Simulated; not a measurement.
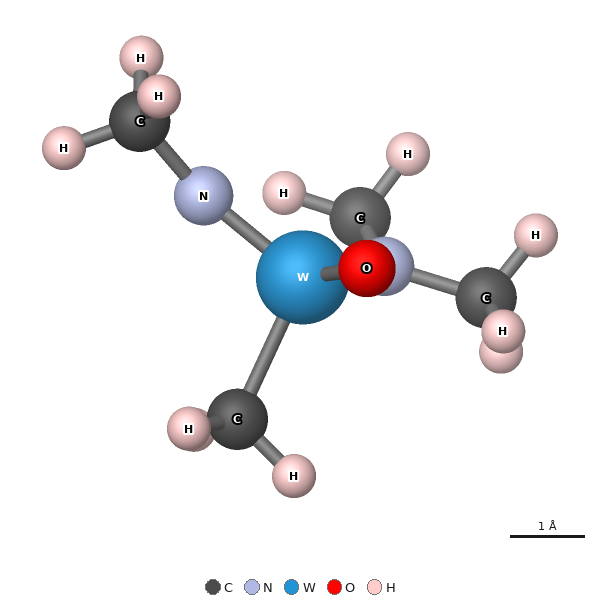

Fig. 1: The starting structure (ball-and-stick view, seen at a tilt). Sticks mark near contacts.

C4H12N2OW: molecular dynamics (part 1 of 2)

The run: molecular dynamics of C4H12N2OW, SMILES C[N]=[W]([CH3])(=[O])[N](C)C. Method and program: RKS r2SCAN/def2-SVP.

The geometry comes from this level: PBE0-D4/def2-TZVP.

Output:
```
Functional definition: r2SCAN
  name "r2SCAN"
  cite "Furness, Kaplan, Ning, Perdew & Sun, J. Phys. Chem. Lett. 11, 8208 (2020) doi:10.1021/acs.jpclett.0c02405"
  cite "Furness, Kaplan, Ning, Perdew & Sun, J. Phys. Chem. Lett. 11, 9248 (2020) doi:10.1021/acs.jpclett.0c03077"
  parent r2scan
  parameter k0 = 0.174
  parameter k1 = 0.065
  parameter a1 = 4.9479
  exchange = r2scan_x(k0 = k0, k1 = k1, a1 = a1)
  correlation = r2scan_c
2122 factors; their error is unknown
mean field evaluation 1: about -11161.2792 eV, gradient 1.1e2 eV
mean field evaluation 2: about -10996.6085 eV, gradient 2.8e2 eV
mean field evaluation 4: about -11186.7699 eV, gradient 2.6e1 eV
mean field evaluation 8: about -11188.1557 eV, gradient 1.4e0 eV
mean field evaluation 16: about -11188.0657 eV, gradient 9.3e-3 eV
mean field -11188.06573739 eV, -411.1538323059 hartree, gradient 1.4e-5 eV, S^2 0.000000; 0 other end points of the search recorded, 0 dependent functions left out
the calculation of the forces begins
reference -11188.06575978 eV, -411.1538331287 hartree; 36, 36 occupied and 154, 154 virtual orbitals, 2122 factors
md step     0: t =     0.00 fs  T =   500.0 K  F+E_penalty+E_count = -11188.06573739 eV  E_kin = 1.163340 eV  conserved = -11186.90239740 eV  (36 SCF iters)
these checks for a lower state are left out or cut short: starts, cluster_reference, orbital_swaps, neighbouring_geometries, increment
2122 factors; their error is unknown
mean field -11188.04842077 eV, -411.1531959316 hartree, gradient 2.0e-5 eV, S^2 0.000000; 0 other end points of the search recorded, 0 dependent functions left out
[... from here on the field's lines of each further geometry are left out, up to the last ...]
md step     1: t =     0.50 fs  T =   492.8 K  F+E_penalty+E_count = -11188.04842077 eV  E_kin = 1.146600 eV  conserved = -11186.90182029 eV  (36 SCF iters)
md step     2: t =     1.00 fs  T =   461.5 K  F+E_penalty+E_count = -11187.97414523 eV  E_kin = 1.073780 eV  conserved = -11186.90036523 eV  (36 SCF iters)
md step     3: t =     1.50 fs  T =   415.2 K  F+E_penalty+E_count = -11187.86474168 eV  E_kin = 0.966130 eV  conserved = -11186.89861200 eV  (36 SCF iters)
md step     4: t =     2.00 fs  T =   365.3 K  F+E_penalty+E_count = -11187.74713088 eV  E_kin = 0.850014 eV  conserved = -11186.89711653 eV  (36 SCF iters)
md step     5: t =     2.50 fs  T =   321.7 K  F+E_penalty+E_count = -11187.64463775 eV  E_kin = 0.748408 eV  conserved = -11186.89622964 eV  (36 SCF iters)
md step     6: t =     3.00 fs  T =   290.3 K  F+E_penalty+E_count = -11187.57137865 eV  E_kin = 0.675362 eV  conserved = -11186.89601673 eV  (36 SCF iters)
md step     7: t =     3.50 fs  T =   272.8 K  F+E_penalty+E_count = -11187.53098951 eV  E_kin = 0.634671 eV  conserved = -11186.89631860 eV  (36 SCF iters)
md step     8: t =     4.00 fs  T =   267.3 K  F+E_penalty+E_count = -11187.51885179 eV  E_kin = 0.621949 eV  conserved = -11186.89690310 eV  (36 SCF iters)
md step     9: t =     4.50 fs  T =   269.9 K  F+E_penalty+E_count = -11187.52561823 eV  E_kin = 0.628025 eV  conserved = -11186.89759347 eV  (36 SCF iters)
md step    10: t =     5.00 fs  T =   275.8 K  F+E_penalty+E_count = -11187.54011118 eV  E_kin = 0.641813 eV  conserved = -11186.89829851 eV  (36 SCF iters)
md step    11: t =     5.50 fs  T =   280.3 K  F+E_penalty+E_count = -11187.55105680 eV  E_kin = 0.652102 eV  conserved = -11186.89895440 eV  (36 SCF iters)
md step    12: t =     6.00 fs  T =   278.9 K  F+E_penalty+E_count = -11187.54841919 eV  E_kin = 0.648979 eV  conserved = -11186.89944045 eV  (36 SCF iters)
md step    13: t =     6.50 fs  T =   269.0 K  F+E_penalty+E_count = -11187.52547556 eV  E_kin = 0.625930 eV  conserved = -11186.89954596 eV  (36 SCF iters)
md step    14: t =     7.00 fs  T =   250.6 K  F+E_penalty+E_count = -11187.48201446 eV  E_kin = 0.582968 eV  conserved = -11186.89904615 eV  (36 SCF iters)
md step    15: t =     7.50 fs  T =   227.6 K  F+E_penalty+E_count = -11187.42743717 eV  E_kin = 0.529549 eV  conserved = -11186.89788861 eV  (36 SCF iters)
md step    16: t =     8.00 fs  T =   208.3 K  F+E_penalty+E_count = -11187.38094921 eV  E_kin = 0.484537 eV  conserved = -11186.89641256 eV  (36 SCF iters)
md step    17: t =     8.50 fs  T =   202.2 K  F+E_penalty+E_count = -11187.36589415 eV  E_kin = 0.470540 eV  conserved = -11186.89535378 eV  (36 SCF iters)
md step    18: t =     9.00 fs  T =   216.2 K  F+E_penalty+E_count = -11187.39850222 eV  E_kin = 0.503039 eV  conserved = -11186.89546333 eV  (36 SCF iters)
md step    19: t =     9.50 fs  T =   249.3 K  F+E_penalty+E_count = -11187.47686976 eV  E_kin = 0.579949 eV  conserved = -11186.89692052 eV  (37 SCF iters)
the calculation of the forces begins
reference -11187.57857843 eV, -411.1359295440 hartree; 36, 36 occupied and 154, 154 virtual orbitals, 2122 factors
2122 factors; their error is unknown
mean field evaluation 192: about -11187.5786 eV, gradient 3.3e-5 eV
mean field -11187.57855578 eV, -411.1359287118 hartree, gradient 3.3e-5 eV, S^2 0.000000; 1 other end points of the search recorded, 0 dependent functions left out
the calculation of the forces begins
reference -11187.57857843 eV, -411.1359295440 hartree; 36, 36 occupied and 154, 154 virtual orbitals, 2122 factors
md step    20: t =    10.00 fs  T =   292.0 K  F+E_penalty+E_count = -11187.57855578 eV  E_kin = 0.679460 eV  conserved = -11186.89909528 eV  (37 SCF iters)
```

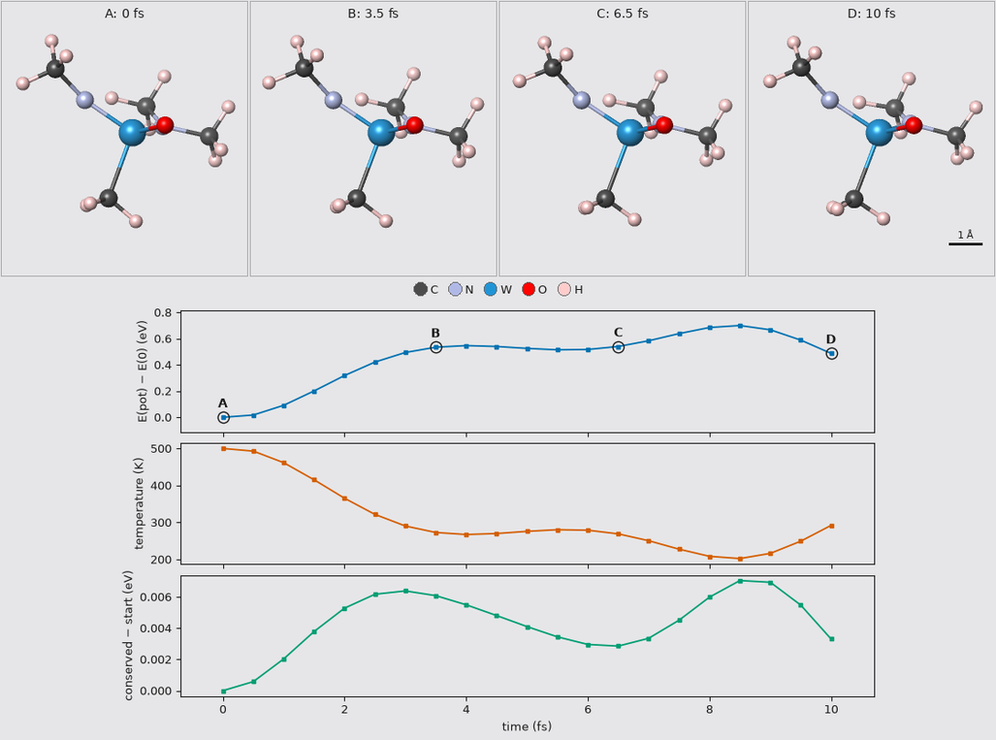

Fig. 2: Frames of the molecular dynamics (ball-and-stick, seen at a tilt) above the curves, on which the letters mark them. The trajectory kept here has 21 frames over 10 fs. The temperature starts at 500 K, ranges from 202 to 500 K and averages 250 K over the second half. The potential energy ends 0.487 eV above its first value. The conserved quantity stays within 0.007 eV. After an unweighted best fit of the last frame on the first, the root-mean-square displacement is 0.11 Å.

```
Total energy: -11187.57857843 eV, -411.1359295440 hartree
Atom 0 at     1.959828    -2.580645    -0.523224 Å, force    -1.399808     1.447994     0.334986 eV/Å
Atom 1 at     1.112254    -1.378387    -0.542947 Å, force     0.519089     0.434052     0.671623 eV/Å
Atom 2 at     0.799628     0.324262    -0.020794 Å, force     3.051369    -0.853005    -0.443110 eV/Å
Atom 3 at     0.911940     1.418694    -1.896367 Å, force    -0.629424    -0.525252     0.147127 eV/Å
Atom 4 at     2.028595     1.042317     1.026651 Å, force    -1.192387    -0.771883    -1.009113 eV/Å
Atom 5 at    -0.945186     0.436533     0.760498 Å, force     0.345348     0.666986     0.193865 eV/Å
Atom 6 at    -1.256644     1.586978     1.591968 Å, force     0.330960    -0.104147    -1.094258 eV/Å
Atom 7 at    -2.058427    -0.427237     0.610429 Å, force     0.740565    -0.489638    -2.054821 eV/Å
Atom 8 at     2.816901    -2.509038     0.144087 Å, force     0.301743     0.079813     0.328570 eV/Å
Atom 9 at     2.289492    -2.820552    -1.510064 Å, force     0.581060     0.030832    -1.260051 eV/Å
Atom 10 at     1.334554    -3.425349    -0.265708 Å, force    -0.346460    -0.598926     0.549191 eV/Å
Atom 11 at     1.888497     1.488349    -2.422636 Å, force    -0.262807    -0.108531     0.381006 eV/Å
Atom 12 at     0.566260     2.409814    -1.610189 Å, force     0.125518     0.824884     0.044206 eV/Å
Atom 13 at     0.139673     1.072488    -2.618488 Å, force     0.307703    -0.185334     0.126604 eV/Å
Atom 14 at    -0.463664     2.342567     1.572553 Å, force     0.138718     0.031047     0.164014 eV/Å
Atom 15 at    -1.479486     1.265500     2.590948 Å, force    -0.202922    -0.083718     1.121457 eV/Å
Atom 16 at    -2.137626     1.992838     1.115103 Å, force    -0.771314     0.829300     0.156324 eV/Å
Atom 17 at    -2.898004     0.127711     0.219192 Å, force    -0.787178     0.332784    -0.430663 eV/Å
Atom 18 at    -2.364411    -0.896409     1.493197 Å, force    -0.572510    -0.879604     2.165238 eV/Å
Atom 19 at    -1.774729    -1.220205    -0.095537 Å, force    -0.277263    -0.077654    -0.092195 eV/Å
Dipole moment:    -0.736295    -0.189415    -0.044331 e Å
```

Trajectory as extended XYZ (Å, eV, eV/Å), 11 of the 21 frames kept, from step=0 to step=20:
```
20
Properties=species:S:1:pos:R:3:forces:R:3 step=0 time_fs=0.0 energy=-11188.06574 temperature=500.0
C     1.8692   -2.5430   -0.5327   -0.0893   0.1921   0.0241
N     1.1136   -1.3417   -0.4920   -0.0052  -0.5408  -0.2076
W     0.8153    0.3257   -0.0208   -0.3100   0.4400  -0.4017
C     0.8664    1.4164   -1.8517   -0.0139  -0.1802   0.2868
O     2.0281    1.0030    0.9909    0.6095   0.2841   0.4797
N    -0.9807    0.4772    0.7022   -0.1923  -0.0061   0.0295
C    -1.3129    1.5852    1.5775    0.0492  -0.0944  -0.0831
C    -2.0423   -0.5005    0.6128    0.0845   0.0748   0.0038
H     2.8023   -2.4686    0.0370    0.3007  -0.0230   0.1636
H     2.1201   -2.7968   -1.5684    0.0860  -0.1032  -0.2890
H     1.2850   -3.3760   -0.1259   -0.1468  -0.2647   0.1079
H     1.8541    1.3418   -2.3140    0.2987  -0.0205  -0.1507
H     0.6557    2.4746   -1.6668   -0.0621   0.3178   0.0581
H     0.1285    1.0257   -2.5567   -0.2204  -0.1113  -0.2309
H    -0.4786    2.2846    1.6590    0.2336   0.2203   0.0214
H    -1.5566    1.2285    2.5862   -0.0774  -0.0833   0.3058
H    -2.1811    2.1327    1.1912   -0.2505   0.1738  -0.0908
H    -2.9465   -0.0467    0.1885   -0.2705   0.1089  -0.1186
H    -2.2991   -0.8906    1.6064   -0.0940  -0.1274   0.2830
H    -1.7406   -1.3316   -0.0226    0.0703  -0.2570  -0.1911
20
Properties=species:S:1:pos:R:3:forces:R:3 step=2 time_fs=1.0 energy=-11187.97415 temperature=461.5
C     1.8814   -2.5466   -0.5281   -0.3251  -0.1085  -0.8800
N     1.1121   -1.3435   -0.4972    0.1687  -0.6809  -0.1615
W     0.8135    0.3256   -0.0208    0.0550   0.4140  -0.3612
C     0.8747    1.4146   -1.8589   -0.7112   0.5450   1.1434
O     2.0288    1.0075    0.9950    0.3680   0.1418   0.2845
N    -0.9790    0.4717    0.7073    0.0503   0.1536   0.1279
C    -1.3049    1.5880    1.5802   -0.6764  -0.7897   0.2222
C    -2.0398   -0.4909    0.6095   -0.9501   0.2097   1.2773
H     2.8102   -2.4615    0.0536    0.1569  -0.1267   0.0591
H     2.1288   -2.8227   -1.5951   -0.0059   0.2762   0.6835
H     1.2734   -3.3943   -0.1578    0.1228   0.0460   0.1639
H     1.8394    1.3536   -2.3189    1.0294  -0.0074  -0.4771
H     0.6245    2.4780   -1.6585    0.1978  -0.1303  -0.0082
H     0.1336    1.0484   -2.5505   -0.5624  -0.4129  -0.5944
H    -0.4810    2.2837    1.6397    0.5127   0.4928   0.1291
H    -1.5499    1.2027    2.6089    0.0586   0.3919  -0.4825
H    -2.1808    2.1049    1.1490   -0.0782   0.1679   0.2733
H    -2.9551   -0.0100    0.1862    0.2157  -0.2477   0.1181
H    -2.3185   -0.9168    1.6356    0.2256   0.4327  -0.8946
H    -1.7351   -1.3059   -0.0154    0.1480  -0.7674  -0.6228
20
Properties=species:S:1:pos:R:3:forces:R:3 step=4 time_fs=2.0 energy=-11187.74713 temperature=365.3
C     1.8933   -2.5503   -0.5243   -0.5770  -0.3575  -1.4261
N     1.1107   -1.3457   -0.5026    0.3298  -0.7698  -0.1006
W     0.8117    0.3254   -0.0207    0.4306   0.3711  -0.3225
C     0.8824    1.4131   -1.8653   -1.2668   1.0229   1.6418
O     2.0296    1.0121    0.9993    0.1225  -0.0053   0.0855
N    -0.9772    0.4662    0.7124    0.2868   0.3117   0.2207
C    -1.2974    1.5901    1.5831   -1.1791  -1.1926   0.3017
C    -2.0380   -0.4812    0.6073   -1.6600   0.1836   1.9116
H     2.8196   -2.4557    0.0708   -0.0363  -0.2238  -0.0757
H     2.1376   -2.8460   -1.6154   -0.0261   0.5689   1.3155
H     1.2630   -3.4121   -0.1881    0.3956   0.3550   0.2250
H     1.8344    1.3654   -2.3283    1.4042   0.0342  -0.6480
H     0.5952    2.4802   -1.6502    0.4525  -0.4869  -0.0766
H     0.1335    1.0671   -2.5499   -0.6869  -0.5843  -0.7557
H    -0.4785    2.2875    1.6216    0.5868   0.5896   0.2061
H    -1.5427    1.1807    2.6273    0.1431   0.7631  -1.0146
H    -2.1812    2.0786    1.1094    0.1348   0.1572   0.6410
H    -2.9617    0.0244    0.1850    0.5766  -0.5411   0.2858
H    -2.3359   -0.9389    1.6564    0.4365   0.8100  -1.5784
H    -1.7283   -1.2873   -0.0140    0.1325  -1.0061  -0.8367
```

Cost: the run behind this (20 atoms in its input) took 2 min (wall time) on one NVIDIA H100 GPU, with 4 threads of AMD EPYC 7R13. Command: `dft run in.yaml --threads 4 --pin off --events-out ev --progress --plain --max-ram 66560MiB --backend cuda --devices 0, --max-vram 37GiB`. The host and GPU were shared, and the program was a development build.
